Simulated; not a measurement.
# Charge state −1 of Rb_K in KS (P-62m)

One charge state (−1) of a substitutional impurity in KS (P-62m), run in a cell of 24 host atoms with 1 K taken out and 1 Rb put in.

Main program and level: unnamed code; plane-wave PAW DFT, PBEsol; relaxation and single points of a defect supercell at fixed charge in a uniform background.

## (1) Starting point

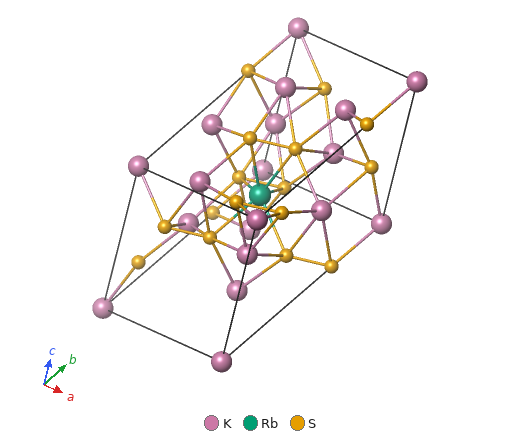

The starting structure, seen from a free direction (potassium pink, rubidium teal, sulfur orange). Bonds to atoms that aren't drawn are left out. Some periodic images of atoms are drawn too.

The cell holds 24 atoms: 11 K, 1 Rb and 12 S. Its edges and angles: a = 10.210 Å, b = 10.210 Å, c = 8.463 Å, α = 65.5°, β = 65.5°, γ = 91.8°. It derives from KS (space group P-62m). Nearest the centre at fractional (0.345, 0.655, 0.655): Rb11 at 0.00 Å, S15 at 3.12 Å, S19 at 3.12 Å, S17 at 3.12 Å, S13 at 3.12 Å, S24 at 3.18 Å, S21 at 3.18 Å, K5 at 4.02 Å. The cell carries charge −1.

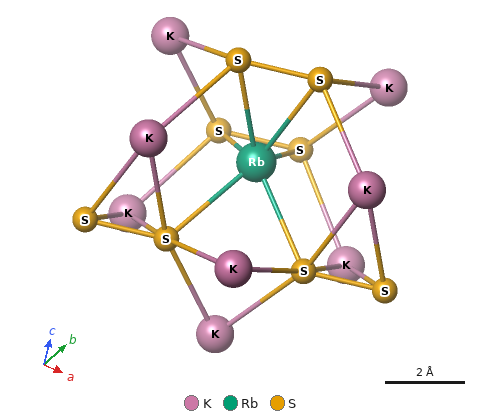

The atoms within 5 Å of the centre.

Known beforehand: the electronic dielectric constant, (2.94, 2.94, 3.85), and the static one, (5.17, 5.17, 7.31), computed on the host (DFPT, PBEsol).

The cell's shortest repeat is 8.5 Å.

Spin is on, and the cell's moment is fixed at 1 μB.

## (2) Relaxation, PBEsol

Each atom starts 0.05 Å or so off its site in a random direction: a symmetric start keeps its symmetry, and would miss off-centre moves and Jahn–Teller distortions. Forces are taken at the zone centre alone. The cell holds 1 electron more than the neutral one, with a uniform background that keeps it neutral on the whole. The electron count is odd, so at least one spin is unpaired; this run locks the moment at 1 μB.

The input, qm1_M1.relax/input.yaml:

```yaml
crystal:
  lattice:
    - [-4.23166888, 7.32946544, 5.71091014]
    - [8.46333771, 3.0e-08, 5.71091014]
    - [4.23166883, 7.32946547, 0.0]
  atoms:
    - { symbol: K, position: [0.07219077, 0.42780923, 0.57219077] }
    - { symbol: K, position: [0.57219077, 0.92780923, 0.07219077] }
    - { symbol: K, position: [0.25, 0.25, 0.10561846] }
    - { symbol: K, position: [0.75, 0.75, 0.60561846] }
    - { symbol: K, position: [0.42780923, 0.07219077, 0.57219077] }
    - { symbol: K, position: [0.92780923, 0.57219077, 0.07219077] }
    - { symbol: K, position: [0.15481767, 0.84518233, 0.15481767] }
    - { symbol: K, position: [0.65481767, 0.34518233, 0.65481767] }
    - { symbol: K, position: [0.0, 0.0, 0.69036467] }
    - { symbol: K, position: [0.5, 0.5, 0.19036467] }
    - { symbol: K, position: [0.34518233, 0.65481767, 0.65481767] }
    - { symbol: K, position: [0.84518233, 0.15481767, 0.15481767] }
    - { symbol: S, position: [0.42687312, 0.76020646, 0.90646021] }
    - { symbol: S, position: [0.92687312, 0.26020646, 0.40646021] }
    - { symbol: S, position: [0.23979354, 0.57312688, 0.09353979] }
    - { symbol: S, position: [0.73979354, 0.07312688, 0.59353979] }
    - { symbol: S, position: [0.07312688, 0.73979354, 0.59353979] }
    - { symbol: S, position: [0.57312688, 0.23979354, 0.09353979] }
    - { symbol: S, position: [0.26020646, 0.92687312, 0.40646021] }
    - { symbol: S, position: [0.76020646, 0.42687312, 0.90646021] }
    - { symbol: S, position: [0.3429321, 0.3429321, 0.6570679] }
    - { symbol: S, position: [0.8429321, 0.8429321, 0.1570679] }
    - { symbol: S, position: [0.1570679, 0.1570679, 0.8429321] }
    - { symbol: S, position: [0.6570679, 0.6570679, 0.3429321] }
  supercell: [1, 1, 1]
  defects: [{ substitution: { at: 10, symbol: Rb } }]
total_charge: -1
basis:
  ecutwfc: 420
  xc_grid: 2
hamiltonian:
  xc: pbesol
  pseudopotentials: { kind: paw, paw: { folder: soft_1 }, xc_functional: pbe }
kpoints:
  mp_grid: { grid: [1, 1, 1] }
magnetization:
  spin_polarized: true
  initial_magnetization: 1
  spin_locking: { lock_magnetization: hard }
scf:
  occupations: { method: fixed }
  max_iter: 80
output:
  forces: true
  charged_corrections: { epsilon: [2.94, 2.94, 3.85], static_epsilon: [5.17, 5.17, 7.31] }
relax:
  f_tol: 0.02
  max_steps: 80
  random_displacement: { amplitude: 0.05, seed: 4151 }
checkpoint:
  write: "../qm1_M1.relax.run"
  compress: false
  write_wavefunctions: true
  write_every: 100000
```

Run with:

```bash
$ dft run input.yaml --threads 4 --pin off --max-ram 15073MiB --backend cpu --events-out ev --progress --plain --runs-dir out
```

Numbers of over 12 decimals in the logs are rounded to 6 here.

What it wrote:

```text
[... repeated set-up lines and file paths are left out, and long positions are rounded to six places ...]
Engine: dft, aarch64-unknown-linux-gnu
Pseudopotentials: kind: paw
Pseudopotential: K, paw, valence charge 9, recommended cutoff 420 eV (normal), soft_1/K.paw
Pseudopotential: Rb, paw, valence charge 9, recommended cutoff 420 eV (normal), soft_1/Rb.paw
Pseudopotential: S, paw, valence charge 6, recommended cutoff 420 eV (normal), soft_1/S.paw
Functional definition: PBEsol
  exchange = pbesol_x
  correlation = pbesol_c
Crystal: 24 atoms, lattice volume = 708.515 Å³
Basis set: ecut = 420 eV, 13781 PW (Γ), exchange–correlation on 144×144×120 points (8 copies of the dense FFT grid, shifted against one another)
Bands: 115, of which v1, the nominal top of the filled ones, is band 91 counted from 1 (90 counted from 0)
Symmetry: 1 space group operations
k-points: 1
Non-local potential: K, projectors of the file, l = 0: 3, l = 1: 2, l = 2: 2
Non-local potential: Rb, projectors of the file, l = 0: 3, l = 1: 2, l = 2: 2
Non-local potential: S, projectors of the file, l = 0: 2, l = 1: 2, l = 2: 1
PAW form: soft (Blöchl's): semilocal exchange-correlation on the pseudo side does not see the compensation charge
PAW frozen core: K, regenerated for the run's functional, and the local potential with it (the file was generated under x = pbe(κ = 0.804, μ = 0.219515), c = pbe(β = 0.066725))
PAW frozen core: Rb, regenerated for the run's functional, and the local potential with it (the file was generated under x = pbe(κ = 0.804, μ = 0.219515), c = pbe(β = 0.066725))
PAW frozen core: S, regenerated for the run's functional, and the local potential with it (the file was generated under x = pbe(κ = 0.804, μ = 0.219515), c = pbe(β = 0.066725))
PAW one-centre angular grid: K, 110 points (default); XC on 64 Gauss nodes
PAW one-centre angular grid: Rb, 110 points (default); XC on 64 Gauss nodes
PAW one-centre angular grid: S, 110 points (default); XC on 64 Gauss nodes
Initial density: superposition of atomic densities (chi_scale 0.1, normalization cell, long waves kept (reshape's long-wave potential 0.01 eV rms))
Starting moments: Σ|m| = 1 μB on 24 of 24 sites
Initial wavefunctions: pseudopotential atomic-orbital guess
Functional: x = pbesol(κ = 0.804, μ = 0.123457), c = pbesol(β = 0.046)
SCF iter   1: F=—  HF=-30533.053710 eV  |F-HF|=—  |Δ(HF+E_count)|=         —  Δρ=1.87e-2 (↑1.79e-2 ↓1.87e-2)  dr2=1.44e1  dr2_m=1.17e-2  M=1.000 μB ∫|m|=1.003 μB  β_m=0.30  ethr=3.10e-3  ⟨swp⟩=5.0  Hψ=844  notcnv=0  defer=42
preconditioner: auto → Resta (q_TF=auto, 2.173 Å⁻¹)  ε∞=2.8  [insulator: Δε(μ)=0.063 eV  Ē_g=12.871 eV  n_scr=120 (ndim 8)  ℏωp=17.5 eV  f_vac=0.000  ε∞_Penn≈2.8]
spin=Collinear: Resta preconditioning applied to the charge; magnetization (m = ρ↑ − ρ↓) channel mixes plain (no charge-response kernel on spin).
SCF iter   2: F=—  HF=-30530.032667 eV  |F-HF|=—  |Δ(HF+E_count)|=    3.02e0  Δρ=1.18e-2 (↑1.07e-2 ↓1.18e-2)  dr2=5.01e0  dr2_m=5.07e-2  M=1.000 μB ∫|m|=1.019 μB  β_m=0.47  ethr=3.10e-3  ⟨swp⟩=3.0  Hψ=319  notcnv=0  defer=42
SCF iter   3: F=—  HF=-30529.188114 eV  |F-HF|=—  |Δ(HF+E_count)|=   8.45e-1  Δρ=8.60e-3 (↑8.60e-3 ↓4.51e-3)  dr2=2.79e0  dr2_m=8.57e-2  M=1.000 μB ∫|m|=1.118 μB  β_m=0.43  ethr=2.77e-3  ⟨swp⟩=3.0  Hψ=289  notcnv=0  defer=44
SCF iter   4: F=—  HF=-30528.777192 eV  |F-HF|=—  |Δ(HF+E_count)|=   4.11e-1  Δρ=5.37e-3 (↑5.37e-3 ↓2.73e-3)  dr2=1.04e0  dr2_m=3.79e-2  M=1.000 μB ∫|m|=1.108 μB  β_m=0.71  ethr=1.54e-3  ⟨swp⟩=2.5  Hψ=250  notcnv=0  defer=45
SCF iter   5: F=—  HF=-30528.846539 eV  |F-HF|=—  |Δ(HF+E_count)|=   6.93e-2  Δρ=5.55e-3 (↑5.55e-3 ↓1.14e-3)  dr2=1.06e0  dr2_m=4.72e-2  M=1.000 μB ∫|m|=1.139 μB  β_m=0.63  ethr=5.75e-4  ⟨swp⟩=3.0  Hψ=272  notcnv=0  defer=45
SCF iter   6: F=—  HF=-30528.788646 eV  |F-HF|=—  |Δ(HF+E_count)|=   5.79e-2  Δρ=4.69e-3 (↑4.69e-3 ↓4.86e-4)  dr2=7.77e-1  dr2_m=3.62e-2  M=1.000 μB ∫|m|=1.114 μB  β_m=0.81  ethr=5.75e-4  ⟨swp⟩=1.0  Hψ=246  notcnv=0  defer=45
SCF iter   7: F=—  HF=-30528.761092 eV  |F-HF|=—  |Δ(HF+E_count)|=   2.76e-2  Δρ=4.58e-3 (↑4.58e-3 ↓3.33e-4)  dr2=7.51e-1  dr2_m=3.41e-2  M=1.000 μB ∫|m|=1.102 μB  β_m=0.59  ethr=4.29e-4  ⟨swp⟩=2.0  Hψ=195  notcnv=0  defer=45
SCF iter   8: F=—  HF=-30528.743759 eV  |F-HF|=—  |Δ(HF+E_count)|=   1.73e-2  Δρ=3.82e-3 (↑3.82e-3 ↓2.59e-4)  dr2=5.18e-1  dr2_m=2.37e-2  M=1.000 μB ∫|m|=1.093 μB  β_m=0.80  ethr=4.15e-4  ⟨swp⟩=1.0  Hψ=221  notcnv=0  defer=38
SCF iter   9: F=—  HF=-30528.769375 eV  |F-HF|=—  |Δ(HF+E_count)|=   2.56e-2  Δρ=4.25e-3 (↑4.25e-3 ↓1.67e-4)  dr2=6.54e-1  dr2_m=2.92e-2  M=1.000 μB ∫|m|=1.112 μB  β_m=0.66  ethr=2.86e-4  ⟨swp⟩=1.0  Hψ=192  notcnv=0  defer=39
SCF iter  10: F=—  HF=-30528.751601 eV  |F-HF|=—  |Δ(HF+E_count)|=   1.78e-2  Δρ=3.99e-3 (↑3.99e-3 ↓1.02e-4)  dr2=5.68e-1  dr2_m=2.62e-2  M=1.000 μB ∫|m|=1.113 μB  β_m=0.83  ethr=2.86e-4  ⟨swp⟩=1.0  Hψ=217  notcnv=0  defer=38
SCF iter  11: F=—  HF=-30528.755934 eV  |F-HF|=—  |Δ(HF+E_count)|=   4.33e-3  Δρ=3.92e-3 (↑3.92e-3 ↓7.68e-5)  dr2=5.61e-1  dr2_m=2.50e-2  M=1.000 μB ∫|m|=1.116 μB  β_m=0.79  ethr=2.86e-4  ⟨swp⟩=1.0  Hψ=192  notcnv=0  defer=38
SCF iter  12: F=—  HF=-30528.744220 eV  |F-HF|=—  |Δ(HF+E_count)|=   1.17e-2  Δρ=2.84e-3 (↑2.84e-3 ↓6.43e-5)  dr2=2.89e-1  dr2_m=1.32e-2  M=1.000 μB ∫|m|=1.097 μB  β_m=0.49  ethr=2.86e-4  ⟨swp⟩=1.0  Hψ=221  notcnv=0  defer=38
SCF iter  13: F=—  HF=-30528.744540 eV  |F-HF|=—  |Δ(HF+E_count)|=   3.20e-4  Δρ=3.13e-3 (↑3.13e-3 ↓3.06e-5)  dr2=3.58e-1  dr2_m=1.59e-2  M=1.000 μB ∫|m|=1.101 μB  β_m=0.32  ethr=1.60e-4  ⟨swp⟩=1.5  Hψ=193  notcnv=0  defer=38
SCF iter  14: F=-30528.640485 eV  HF=-30528.744422 eV  |F-HF|=1.04e-1  |Δ(HF+E_count)|=   1.18e-4  Δρ=1.89e-3 (↑1.89e-3 ↓2.75e-5)  dr2=1.31e-1  dr2_m=5.80e-3  M=1.000 μB ∫|m|=1.091 μB  β_m=0.06  ethr=1.60e-4  ⟨swp⟩=1.0  Hψ=192  notcnv=0  defer=38
SCF iter  15: F=-30528.322399 eV  HF=-30528.749977 eV  |F-HF|=4.28e-1  |Δ(HF+E_count)|=   5.56e-3  Δρ=3.86e-3 (↑3.86e-3 ↓3.14e-5)  dr2=5.41e-1  dr2_m=2.43e-2  M=1.000 μB ∫|m|=1.114 μB  β_m=0.20  ethr=7.21e-5  ⟨swp⟩=1.5  Hψ=193  notcnv=0  defer=38  recentre
SCF iter  16: F=-30528.728684 eV  HF=-30528.744170 eV  |F-HF|=1.55e-2  |Δ(HF+E_count)|=   5.81e-3  Δρ=7.86e-4 (↑7.86e-4 ↓2.59e-5)  dr2=1.99e-2  dr2_m=1.02e-3  M=1.000 μB ∫|m|=1.087 μB  β_m=0.17  ethr=7.21e-5  ⟨swp⟩=1.0  Hψ=192  notcnv=0  defer=38
SCF iter  17: F=-30528.586325 eV  HF=-30528.744276 eV  |F-HF|=1.58e-1  |Δ(HF+E_count)|=   1.06e-4  Δρ=2.35e-3 (↑2.35e-3 ↓1.68e-5)  dr2=1.99e-1  dr2_m=8.97e-3  M=1.000 μB ∫|m|=1.093 μB  β_m=0.17  ethr=1.10e-5  ⟨swp⟩=2.0  Hψ=225  notcnv=0  defer=38  recentre
[...]
SCF iter   1: F=—  HF=-30529.158110 eV  |F-HF|=—  |Δ(HF+E_count)|=         —  Δρ=1.42e-4 (↑1.27e-4 ↓1.42e-4)  dr2=4.77e-4  dr2_m=2.69e-6  M=1.000 μB ∫|m|=1.093 μB  β_m=0.30  ethr=3.00e-6  ⟨swp⟩=5.0  Hψ=483  notcnv=0  defer=45
SCF iter   2: F=—  HF=-30529.158004 eV  |F-HF|=—  |Δ(HF+E_count)|=   1.06e-4  Δρ=9.50e-5 (↑8.47e-5 ↓9.50e-5)  dr2=1.88e-4  dr2_m=1.53e-6  M=1.000 μB ∫|m|=1.093 μB  β_m=0.55  ethr=2.63e-7  ⟨swp⟩=2.0  Hψ=272  notcnv=0  defer=44
SCF iter   3: F=—  HF=-30529.157965 eV  |F-HF|=—  |Δ(HF+E_count)|=   3.95e-5  Δρ=1.94e-5 (↑1.69e-5 ↓1.94e-5)  dr2=9.09e-6  dr2_m=1.71e-7  M=1.000 μB ∫|m|=1.093 μB  β_m=0.64  ethr=1.04e-7  ⟨swp⟩=2.0  Hψ=340  notcnv=0  defer=39
SCF iter   4: F=—  HF=-30529.158824 eV  |F-HF|=—  |Δ(HF+E_count)|=   8.60e-4  Δρ=5.73e-6 (↑5.12e-6 ↓5.73e-6)  dr2=9.43e-7  dr2_m=2.02e-8  M=1.000 μB ∫|m|=1.093 μB  β_m=0.71  ethr=5.02e-9  ⟨swp⟩=2.0  Hψ=301  notcnv=0  defer=37
SCF iter   5: F=—  HF=-30529.158825 eV  |F-HF|=—  |Δ(HF+E_count)|=   4.32e-7  Δρ=1.86e-6 (↑1.86e-6 ↓1.75e-6)  dr2=1.10e-7  dr2_m=7.47e-10  M=1.000 μB ∫|m|=1.093 μB  β_m=0.78  ethr=5.21e-10  ⟨swp⟩=2.0  Hψ=310  notcnv=0  defer=37
iter 6 did not close the SCF: its close was put off for a magnetic moment that had not settled (scf_convergence_deferred on its scf_iter line)
SCF iter   6: F=-30529.158825 eV  HF=-30529.158825 eV  |F-HF|=1.02e-10  |Δ(HF+E_count)|=   5.98e-8  Δρ=8.45e-7 (↑7.19e-7 ↓8.45e-7)  dr2=3.29e-8  dr2_m=2.43e-10  M=1.000 μB ∫|m|=1.093 μB  β_m=0.79  ethr=5.52e-11  ⟨swp⟩=4.0  Hψ=640  notcnv=0
SCF iter   7: F=-30529.158825 eV  HF=-30529.158825 eV  |F-HF|=1.62e-9  |Δ(HF+E_count)|=   1.51e-8  Δρ=2.05e-7 (↑1.94e-7 ↓2.05e-7)  dr2=1.85e-9  dr2_m=8.87e-12  M=1.000 μB ∫|m|=1.093 μB  ethr=1.82e-11  ⟨swp⟩=2.0  Hψ=557  notcnv=0
SCF 13 converged in 7 iterations: F = -30529.158825 eV  dr2 = 1.85e-9
relax step  13: F+E_penalty+E_count = -30529.15882477 eV  Δ(F+E_penalty+E_count) = -4.936e-4 eV  max|allowed force component| = 1.943e-2 eV/Å  Δτ_max = 0.0075 Å  (7 SCF iters, accepted)
NSCF: frozen V_eff on 1 k-points
the band table was solved once a step of the walk had ended and its energy, with any forces and stress, was formed, with the checks that follow a solve (1387 applications of the Hamiltonian). They found nothing against the state; [...]
SCF converged after 7 iterations
Stability checked in part: among states of this total moment the steps that led to this state did not find it unstable. No probe was made; neither looks for a lower state of another moment (fixed_total_moment; see scf.lower_state_search)
Magnetization: 1.0000 μB (91.0000 up, 90.0000 down)
Absolute magnetization: 1.0927 μB (∫|ρ↑−ρ↓|, with the PAW one-centre terms)
Spin contamination: 0.0016 ħ² per cell (⟨S²⟩ above its minimum at these occupations)
Per-site moments (μB) at R_I (Å): [(0.00531678, 1.284210), (0.00526422, 1.283914), (0.0050184, 1.297625), [... 21 left out ...]
Free energy (F): -30529.158825 eV
Harris-Foulkes:  -30529.158825 eV  (|F-HF|=1.62e-9)
Internal energy: -30529.158825 eV  (E = F + TS)
E sigma→0 (E₀):  -30529.158825 eV
Fermi energy:    4.611671 (↑ 4.611671, ↓ 3.882303) eV
--- Per-component energies (eV) ---
  E_band       = -1317.055482
  E_kinetic    = 4268.719020
  E_local      = -8759.520160  (includes V_loc(G=0)·N_el)
  E_nonlocal   = 755.204328
  E_hartree    = 2924.148309
  E_xc         = -2663.245548
  E_vxc        = -2942.730366  (∫ρ·V_xc dr)
  E_paw        = -18063.414244  (= ΣΔE_a)
  E_vpaw       = -487.024565  (= ΣTr[D̂ρ^β])
  E_aug_tail   = -0.000067  (compensation charges beyond the density's cutoff)
  E_ewald      = -8993.104265
  E_core_change = 2.053802  (= ΣΔE_core)
  E_smearing   = -0.000000  (= −TS)
  E_closure    = -0.000000  (closes the sum)
  E_deformation_potential = -10.784878  (in the stress; not in F)
  Σ components = -30529.158825   (vs F -30529.158825, Δ=0.00e0)
--- Forces (eV/Å), atoms counted from 1 ---
  atom   1  K     -0.00080051    -0.00214011     0.00179015
  atom   2  K     -0.00159286    -0.00135775    -0.00208897
  atom   3  K      0.00016886    -0.00090727     0.00027242
  atom   4  K      0.00174845    -0.00020743    -0.00112745
  atom   5  K     -0.00049441     0.00149679     0.00078735
  atom   6  K      0.00046393     0.00177947    -0.00123010
  atom   7  K      0.00020670    -0.00289460    -0.00088538
  atom   8  K     -0.00199198    -0.00089174    -0.00048688
  atom   9  K      0.00290877     0.00089766     0.00086830
  atom  10  K      0.00506995    -0.00017832    -0.00060736
  atom  11  Rb    -0.00022884     0.00326841     0.00042614
  atom  12  K     -0.00065381     0.00149597     0.00006411
  atom  13  S     -0.00079569     0.00139201     0.00678508
  atom  14  S     -0.00187924    -0.00074186     0.00904639
  atom  15  S      0.00110202     0.00137439    -0.00726235
  atom  16  S      0.00204405    -0.00068857    -0.00796534
  atom  17  S     -0.00125500    -0.00144335    -0.00534025
  atom  18  S     -0.00050012    -0.00179285     0.01058787
  atom  19  S     -0.00119880    -0.00045653     0.00655177
  atom  20  S      0.00154125     0.00020037    -0.00979620
  atom  21  S     -0.00638885     0.00209604     0.01764123
  atom  22  S      0.00106757     0.00148774     0.01070341
  atom  23  S      0.00364773    -0.00119674    -0.01942777
  atom  24  S     -0.00220093    -0.00059432    -0.00930041
  max |Σ_I F_I| component: 1.18e-5 eV/Å
--- Charged-cell corrections in eV (Makov–Payne, q = -1.000 e, ε = [5.170, 5.170, 7.310]) ---
  F (periodic)     = -30529.158825  (uncorrected; the corrections below are reported, never added to it)
  E_corr1          = +0.400835  (monopole, q²α_M/2ε̄L, of the cell on which ε is isotropic)
  F Makov-Payne    = -30528.757990  (F + E_corr1; no measured alignment; for a localised charge, not one spread in a band: unchecked)
  no potential alignment in this run, which stands beside a crystal: run the host's input off dft write-host-input, and read the two finished runs by dft place-levels (neither reads a slab, a wire or a sheet, whose cell leaves a vacuum)
--- Band table (eV) ---
  k-point 0 ↑: bands = ["-25.6756", "-25.6743", "-25.6672", "-25.6655", [... 107 left out ...] "9.0407", "9.2195", "9.2467", "9.7123"]
  k-point 0 ↓: bands = ["-25.6723", "-25.6710", "-25.6638", "-25.6620", [... 107 left out ...] "9.0829", "9.2255", "9.2585", "9.7136"]
--- Relaxed structure (13 steps of the walk, 13 accepted, 0 SCFs on fresh bases) ---
  F+E_penalty+E_count = -30529.15882477 eV   max|allowed force component| = 1.943e-2 eV/Å
  atoms:
    - { symbol: K, position: [0.071098, 0.426642, 0.568664] }
    - { symbol: K, position: [0.573584, 0.929224, 0.066244] }
    - { symbol: K, position: [0.245171, 0.253684, 0.109761] }
    - { symbol: K, position: [0.746787, 0.754994, 0.608090] }
    - { symbol: K, position: [0.429315, 0.067310, 0.578156] }
    - { symbol: K, position: [0.933193, 0.570865, 0.074349] }
    - { symbol: K, position: [0.159177, 0.841206, 0.151477] }
    - { symbol: K, position: [0.659682, 0.340396, 0.651400] }
    - { symbol: K, position: [-0.007328, 0.007443, 0.685403] }
    - { symbol: K, position: [0.497803, 0.502694, 0.187347] }
    - { symbol: Rb, position: [0.345521, 0.655023, 0.661987] }
    - { symbol: K, position: [0.844684, 0.155559, 0.166223] }
    - { symbol: S, position: [0.438719, 0.770938, 0.903449] }
    - { symbol: S, position: [0.937313, 0.273597, 0.394543] }
    - { symbol: S, position: [0.229593, 0.561781, 0.112581] }
    - { symbol: S, position: [0.726524, 0.062673, 0.605310] }
    - { symbol: S, position: [0.068490, 0.745975, 0.591106] }
    - { symbol: S, position: [0.574489, 0.239717, 0.093672] }
    - { symbol: S, position: [0.254191, 0.931794, 0.405302] }
    - { symbol: S, position: [0.760504, 0.425621, 0.907496] }
    - { symbol: S, position: [0.341805, 0.337272, 0.659609] }
    - { symbol: S, position: [0.845671, 0.845234, 0.154532] }
    - { symbol: S, position: [0.155168, 0.154571, 0.845254] }
    - { symbol: S, position: [0.663327, 0.658153, 0.338336] }
```

Wall time 77 s (4 threads of Arm Neoverse V1, shared host); peak memory 0.89 GiB.

(Continued in part 2 of 2.)

[Logs are printed without paths, hosts, clocks, repeated set-up lines and the standing remarks that a program may print on its own settings, such as how far it seeks lower states.]

[Hosts, paths, dates, database ids (printed as entryN), source tags and the programs' standing remarks are cut or masked in the printed files.]

[A defect's name tells the site on which it was built; relaxed atoms can leave that site.]

[For some hosts the program warned that the k-mesh of the response run may be too coarse for force constants and the static dielectric constant; such warnings are not shown here.]
